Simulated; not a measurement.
# Atoms in BaGe

BaGe in the orthorhombic space group Cmcm; a = 4.985 Å, b = 11.957 Å and c = 4.241 Å. Cell and atoms were relaxed with PBEsol.

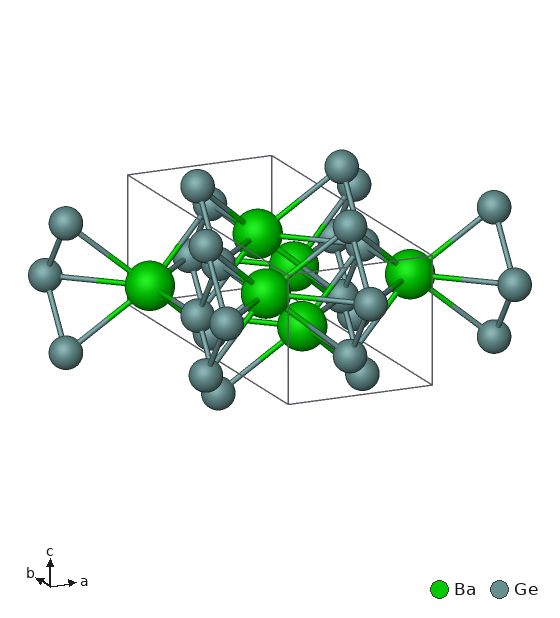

Thin lines mark the conventional cell. Atoms beyond the cell are drawn where they complete the neighbours of those inside.

Each Ba has seven Ge neighbours, four at 3.39 Å and three at 3.48–3.56 Å. Each Ge is bound to seven Ba and two Ge. The bonds link all atoms into one three-dimensional net.

The conventional cell holds 4 formula units in 252.7 Å³, which makes a density of 5.52 g/cm³. The run says nothing on whether this crystal structure is the stable one.

Run time: 37 s on 4 threads of Arm Neoverse V1, shared host (cell relaxation, PBEsol, BaGe, 4 atoms, k-mesh 8×8×9, cutoff 420 eV).
